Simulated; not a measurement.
# K: single points about a listed cell

A set of self-consistent runs on K under random distortions, further strains and shifts, swapped elements, distortions that keep the symmetry, other functionals, to map its energy surface near the listed cell.

Computed with an electronic-structure code (DFT PBE, scalar-relativistic, plane waves, PAW, unless a step's input says otherwise).

1 further run of the same task is left out (set aside as unsound or not needed).

### 1 The system as given

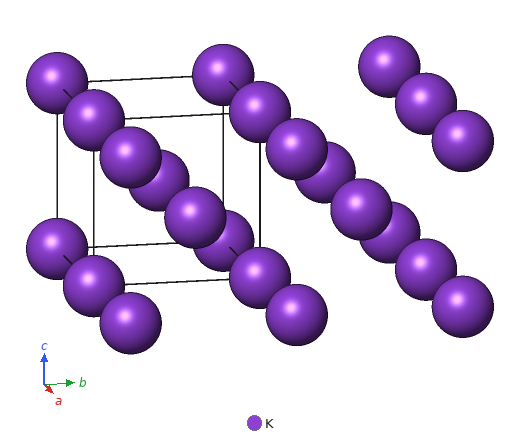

Start, viewed slightly off an axis; potassium purple. 2×2×1 cells are drawn. Atoms on the faces are drawn again on the opposite ones. The cell drawn here is the conventional one.

Structure file:

```
K
1.0
    -2.61800    2.61800    2.61800
     2.61800   -2.61800    2.61800
     2.61800    2.61800   -2.61800
K
1
Direct
  0.00000 0.00000 0.00000
```

The structure comes from the Crystallography Open Database.

### 2 Another functional, on a distorted cell: PBEsol

The change: strain xx, yy, zz, yz, xz, xy = +3.6, +3.6, +3.6, +0.0, +0.0, +0.0 %.

Contents of input.yaml:

```yaml
crystal:
  lattice:
    - [-2.71271924, 2.71271924, 2.71271924]
    - [2.71271924, -2.71271924, 2.71271924]
    - [2.71271924, 2.71271924, -2.71271924]
  atoms:
    - { symbol: K, position: [0.0, 0.0, 0.0] }
basis:
  ecutwfc: 420
kpoints:
  mp_grid: { grid: [12, 12, 12] }
hamiltonian:
  xc: pbesol
scf:
  occupations: { method: gaussian, width: 0.1 }
output:
  forces: true
  stress: true
  eigenvalues: true
```

Run with:

```console
$ dft run input.yaml --threads 1 --pin off --max-ram 1331MiB --backend cpu --events-out ev --progress --plain --runs-dir out
```

The log of the run, cut to the lines that bear on the results:

```text
Warning: RAYON_NUM_THREADS=1 ignored (pool sized by the plan → 1); use --threads N
[...]
Pseudopotentials: kind: paw
Pseudopotential: K, paw, valence charge 9, recommended cutoff 420 eV (normal), K.paw
Functional definition: PBEsol
[...]
Crystal: 1 atoms, lattice volume = 79.850 Å³
Basis set: ecut = 420 eV, 1553 PW (Γ), exchange–correlation on 64×64×64 points (8 copies of the dense FFT grid, shifted against one another)
Bands: 9, of which v1, the nominal top of the filled ones, is band 5 counted from 1 (4 counted from 0)
Symmetry: 48 space group operations
Space group: Im-3m (ITA 229), of the structure as read, at distance tolerance 4.3e-5 Å
k-points: 72 of 1728
[...]
SCF iter   1: F=—  HF=-1516.018598 eV  |F-HF|=—  |Δ(HF+E_count)|=         —  Δρ=1.12e-3  dr2=4.93e-4  ethr=1.77e-3  ⟨swp⟩=5.2  Hψ=4737  notcnv=0
[...]
SCF iter   6: F=-1516.018350 eV  HF=-1516.018350 eV  |F-HF|=2.75e-10  |Δ(HF+E_count)|=   1.08e-8  Δρ=6.37e-7  dr2=2.60e-10  ethr=6.45e-11  ⟨swp⟩=2.1  Hψ=2390  notcnv=0
[...]
SCF converged after 6 iterations
Free energy (F): -1516.018350 eV
[...]
E sigma→0 (E₀):  -1516.015832 eV
Entropy (-TS):   -0.005035 eV (-5.035 meV/atom)
Fermi energy:    1.385847 eV
[...]
--- Forces (eV/Å), atoms counted from 1 ---
  atom   1  K     -0.00000000     0.00000000    -0.00000000
[...]
--- Stress (GPa, compression-positive) ---
       -0.352292       0.000000      -0.000000
       -0.000000      -0.352292       0.000000
       -0.000000       0.000000      -0.352292
  P = ⅓ Tr σ = -0.3523 GPa (-3.523 kbar)
--- Band table (eV; the first three rows and the last of 72) ---
  k-point 0: bands = ["-30.6530", "-14.1701", "-14.1701", "-14.1701", "-0.6449", "5.6019", "5.6019", "5.6019", "6.4604"]
[...]
```

It took 4.4 s on 1 thread of an x86-64 CPU, shared host; peak memory 0.36 GiB.

### 3 A distortion that keeps the symmetry

Against the listed cell: strain xx, yy, zz, yz, xz, xy = +4.3, +4.3, +4.3, +0.0, +0.0, +0.0 %.

Contents of input.yaml:

```yaml
crystal:
  lattice:
    - [-2.7304431, 2.7304431, 2.7304431]
    - [2.7304431, -2.7304431, 2.7304431]
    - [2.7304431, 2.7304431, -2.7304431]
  atoms:
    - { symbol: K, position: [0.0, 0.0, 0.0] }
basis:
  ecutwfc: 420
kpoints:
  mp_grid: { grid: [12, 12, 12] }
hamiltonian:
  xc: pbe
scf:
  occupations: { method: gaussian, width: 0.1 }
output:
  forces: true
  stress: true
  eigenvalues: true
  populations: true
```

Run with:

```console
$ dft run input.yaml --threads 1 --pin off --max-ram 1331MiB --backend cpu --events-out ev --progress --plain --runs-dir out
```

The log of the run, cut to the lines that bear on the results:

```text
Warning: RAYON_NUM_THREADS=1 ignored (pool sized by the plan → 1); use --threads N
[...]
[... 2 set-up lines as earlier in the session ...]
Functional definition: PBE
[...]
Crystal: 1 atoms, lattice volume = 81.425 Å³
Basis set: ecut = 420 eV, 1553 PW (Γ), exchange–correlation on 64×64×64 points (8 copies of the dense FFT grid, shifted against one another)
Bands: 9, of which v1, the nominal top of the filled ones, is band 5 counted from 1 (4 counted from 0)
[... 2 set-up lines as earlier in the session ...]
k-points: 72 of 1728
[...]
SCF iter   1: F=—  HF=-1537.777460 eV  |F-HF|=—  |Δ(HF+E_count)|=         —  Δρ=3.64e-4  dr2=6.01e-5  ethr=1.77e-3  ⟨swp⟩=5.4  Hψ=4769  notcnv=0
[...]
SCF iter   6: F=-1537.777479 eV  HF=-1537.777479 eV  |F-HF|=1.48e-9  |Δ(HF+E_count)|=   7.18e-9  Δρ=1.22e-6  dr2=1.47e-9  ethr=1.11e-9  ⟨swp⟩=5.6  Hψ=3308  notcnv=0
[...]
SCF converged after 6 iterations
Free energy (F): -1537.777479 eV
[...]
E sigma→0 (E₀):  -1537.774947 eV
Entropy (-TS):   -0.005065 eV (-5.065 meV/atom)
Fermi energy:    1.357678 eV
[...]
--- Forces (eV/Å), atoms counted from 1 ---
  atom   1  K     -0.00000000     0.00000000    -0.00000000
[...]
--- Stress (GPa, compression-positive) ---
       -0.293344       0.000000      -0.000000
        0.000000      -0.293344       0.000000
        0.000000      -0.000000      -0.293344
  P = ⅓ Tr σ = -0.2933 GPa (-2.933 kbar)
--- Band table (eV; the first three rows and the last of 72) ---
  k-point 0: bands = ["-30.8279", "-14.2839", "-14.2839", "-14.2839", "-0.6476", "5.5467", "5.5467", "5.5467", "6.3856"]
[...]
--- Löwdin populations: 1 site ---
  site symbol       q [e]
     0      K      8.9678
  spilling = 0.003574 (of n_electrons = 9.000000)
```

Run time: 6.1 s. Hardware: 1 thread of an x86-64 CPU, shared host; peak memory 0.35 GiB.

Site by site:

| atom | Löwdin electrons |
| --- | --- |
| K1 | 8.97 |

### 4 Random moves and strain, cell strained

Against the listed cell: strain xx, yy, zz, yz, xz, xy = +2.4, +2.9, +1.2, +3.0, +0.9, +0.3 %.

Contents of input.yaml:

```yaml
crystal:
  lattice:
    - [-2.6490233, 2.7638226, 2.7037395]
    - [2.69803226, -2.6067426, 2.59566846]
    - [2.6660403, 2.6237596, -2.5466595]
  atoms:
    - { symbol: K, position: [0.0, 0.0, 0.0] }
basis:
  ecutwfc: 420
kpoints:
  mp_grid: { grid: [10, 10, 10] }
hamiltonian:
  xc: pbe
scf:
  occupations: { method: gaussian, width: 0.1 }
output:
  forces: true
  stress: true
  eigenvalues: true
  populations: true
```

Run with:

```console
$ dft run input.yaml --threads 1 --pin off --max-ram 1331MiB --backend cpu --events-out ev --progress --plain --runs-dir out
```

The log of the run, cut to the lines that bear on the results:

```text
Warning: RAYON_NUM_THREADS=1 ignored (pool sized by the plan → 1); use --threads N
[...]
[... 3 set-up lines as earlier in the session ...]
[...]
Crystal: 1 atoms, lattice volume = 76.502 Å³
Basis set: ecut = 420 eV, 1489 PW (Γ), exchange–correlation on 64×64×64 points (8 copies of the dense FFT grid, shifted against one another)
Bands: 9, of which v1, the nominal top of the filled ones, is band 5 counted from 1 (4 counted from 0)
Symmetry: 2 space group operations
Space group: P-1 (ITA 2), of the structure as read, at distance tolerance 4.2e-5 Å
k-points: 504 of 1000
[...]
SCF iter   1: F=—  HF=-1537.780549 eV  |F-HF|=—  |Δ(HF+E_count)|=         —  Δρ=3.37e-4  dr2=5.14e-5  ethr=1.77e-3  ⟨swp⟩=5.2  Hψ=33309  notcnv=0
[...]
SCF iter   6: F=-1537.780515 eV  HF=-1537.780515 eV  |F-HF|=1.47e-8  |Δ(HF+E_count)|=   8.10e-8  Δρ=5.24e-6  dr2=2.69e-8  ethr=1.11e-9  ⟨swp⟩=2.9  Hψ=18794  notcnv=0
[...]
SCF converged after 6 iterations
Free energy (F): -1537.780515 eV
[...]
E sigma→0 (E₀):  -1537.778030 eV
Entropy (-TS):   -0.004970 eV (-4.970 meV/atom)
Fermi energy:    1.606624 eV
[...]
--- Forces (eV/Å), atoms counted from 1 ---
  atom   1  K      0.00000000     0.00000000     0.00000000
[...]
--- Stress (GPa, compression-positive) ---
       -0.104790      -0.015057      -0.042487
       -0.015057      -0.115285      -0.128339
       -0.042487      -0.128339      -0.125581
  P = ⅓ Tr σ = -0.1152 GPa (-1.152 kbar)
--- Band table (eV; the first three rows and the last of 504) ---
  k-point 0: bands = ["-30.5525", "-14.0055", "-14.0049", "-14.0045", "-0.4969", "5.7050", "5.7928", "5.9791", "6.6993"]
[...]
--- Löwdin populations: 1 site ---
  site symbol       q [e]
     0      K      8.9690
  spilling = 0.003445 (of n_electrons = 9.000000)
```

Wall time 37 s (1 thread of an x86-64 CPU, shared host); peak memory 0.61 GiB.

By site:

| atom | Löwdin electrons |
| --- | --- |
| K1 | 8.97 |

### 5 A distortion that keeps the symmetry

Against the listed cell: strain xx, yy, zz, yz, xz, xy = +4.8, +4.8, +4.8, +0.0, +0.0, +0.0 %.

Contents of input.yaml:

```yaml
crystal:
  lattice:
    - [-2.7443185, 2.7443185, 2.7443185]
    - [2.7443185, -2.7443185, 2.7443185]
    - [2.7443185, 2.7443185, -2.7443185]
  atoms:
    - { symbol: K, position: [0.0, 0.0, 0.0] }
basis:
  ecutwfc: 420
kpoints:
  mp_grid: { grid: [12, 12, 12] }
hamiltonian:
  xc: pbe
scf:
  occupations: { method: gaussian, width: 0.1 }
output:
  forces: true
  stress: true
  eigenvalues: true
```

Run with:

```console
$ dft run input.yaml --threads 1 --pin off --max-ram 1331MiB --backend cpu --events-out ev --progress --plain --runs-dir out
```

The log of the run, cut to the lines that bear on the results:

```text
Warning: RAYON_NUM_THREADS=1 ignored (pool sized by the plan → 1); use --threads N
[...]
[... 3 set-up lines as earlier in the session ...]
[...]
Crystal: 1 atoms, lattice volume = 82.673 Å³
Basis set: ecut = 420 eV, 1601 PW (Γ), exchange–correlation on 64×64×64 points (8 copies of the dense FFT grid, shifted against one another)
Bands: 9, of which v1, the nominal top of the filled ones, is band 5 counted from 1 (4 counted from 0)
[... 1 set-up line as earlier in the session ...]
Space group: Im-3m (ITA 229), of the structure as read, at distance tolerance 4.4e-5 Å
k-points: 72 of 1728
[...]
SCF iter   1: F=—  HF=-1537.775041 eV  |F-HF|=—  |Δ(HF+E_count)|=         —  Δρ=3.70e-4  dr2=6.33e-5  ethr=1.77e-3  ⟨swp⟩=5.4  Hψ=4782  notcnv=0
[...]
SCF iter   6: F=-1537.775054 eV  HF=-1537.775054 eV  |F-HF|=1.56e-9  |Δ(HF+E_count)|=   8.77e-9  Δρ=1.26e-6  dr2=1.59e-9  ethr=1.11e-9  ⟨swp⟩=5.6  Hψ=3340  notcnv=0
[...]
SCF converged after 6 iterations
Free energy (F): -1537.775054 eV
[...]
E sigma→0 (E₀):  -1537.772510 eV
Entropy (-TS):   -0.005090 eV (-5.090 meV/atom)
Fermi energy:    1.303050 eV
[...]
--- Forces (eV/Å), atoms counted from 1 ---
  atom   1  K     -0.00000000     0.00000000    -0.00000000
[...]
--- Stress (GPa, compression-positive) ---
       -0.328951      -0.000000      -0.000000
        0.000000      -0.328951      -0.000000
       -0.000000      -0.000000      -0.328951
  P = ⅓ Tr σ = -0.3290 GPa (-3.290 kbar)
--- Band table (eV; the first three rows and the last of 72) ---
  k-point 0: bands = ["-30.8940", "-14.3506", "-14.3506", "-14.3506", "-0.6822", "5.4754", "5.4754", "5.4754", "6.3060"]
[...]
```

Run time: 4.6 s. Hardware: 1 thread of an x86-64 CPU, shared host; peak memory 0.36 GiB.

### 6 Substitution of an element, cell strained: K → Na, first probe

What differs from the listed cell: Na takes all sites of K, and lengths are scaled by 0.891 as a first guess of the size; strain xx, yy, zz, yz, xz, xy = -1.3, -1.3, -1.3, +0.0, +0.0, +0.0 %.

Contents of input.yaml:

```yaml
crystal:
  lattice:
    - [-2.3015943492, 2.3015943492, 2.3015943492]
    - [2.3015943492, -2.3015943492, 2.3015943492]
    - [2.3015943492, 2.3015943492, -2.3015943492]
  atoms:
    - { symbol: Na, position: [0.0, 0.0, 0.0] }
basis:
  ecutwfc: 420
kpoints:
  mp_grid: { grid: [6, 6, 6] }
hamiltonian:
  xc: pbe
scf:
  occupations: { method: gaussian, width: 0.1 }
output:
  forces: true
  stress: true
  eigenvalues: true
```

Run with:

```console
$ dft run input.yaml --threads 1 --pin off --max-ram 1331MiB --backend cpu --events-out ev --progress --plain --runs-dir out
```

The log of the run, cut to the lines that bear on the results:

```text
[...]
SCF converged after 6 iterations
Free energy (F): -1486.332686 eV
[...]
E sigma→0 (E₀):  -1486.326494 eV
Entropy (-TS):   -0.012383 eV (-12.383 meV/atom)
Fermi energy:    0.741721 eV
[...]
--- Forces (eV/Å), atoms counted from 1 ---
  atom   1  Na     0.00000000    -0.00000000     0.00000000
[...]
--- Stress (GPa, compression-positive) ---
       -1.225530       0.000000       0.000000
       -0.000000      -1.225530      -0.000000
       -0.000000      -0.000000      -1.225530
  P = ⅓ Tr σ = -1.2255 GPa (-12.255 kbar)
--- Band table (eV; the first three rows and the last of 16) ---
  k-point 0: bands = ["-52.5213", "-24.4319", "-24.4319", "-24.4319", "-2.0228", "10.7863", "10.7863", "10.7863", "11.6500"]
[...]
```

Run time: 1.1 s. Hardware: 1 thread of an x86-64 CPU, shared host; peak memory 0.28 GiB.

[end of part 1 of 2]
